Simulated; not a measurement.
# AgO: crystal structure

AgO in the orthorhombic space group Cccm, with a = 4.497 Å, b = 4.506 Å and c = 5.429 Å. Cell and atoms were relaxed with LDA.

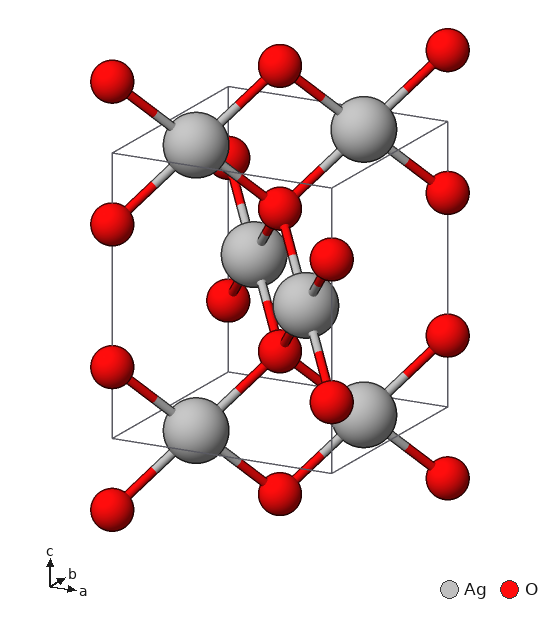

Thin lines mark the conventional cell. Atoms beyond the cell are drawn where they complete the neighbours of those inside.

**By how many O atoms is Ag surrounded, and in which shape?** Four O, in a flat square, 2.09 Å away.

**And seen from O: to which atoms is it bound?** To four Ag.

**Which formula do these two numbers give?** Each Ag has 4 bonds to O and each O has 4 to Ag, so there is 4/4 = 1 O for each Ag: AgO.

The run says nothing on whether this crystal structure is the stable one.

The run (cell relaxation, LDA, AgO, 4 atoms, k-mesh 12×12×7, cutoff 420 eV) took 98 s on 1 thread of AMD EPYC 7R43 (Zen 3), shared host.
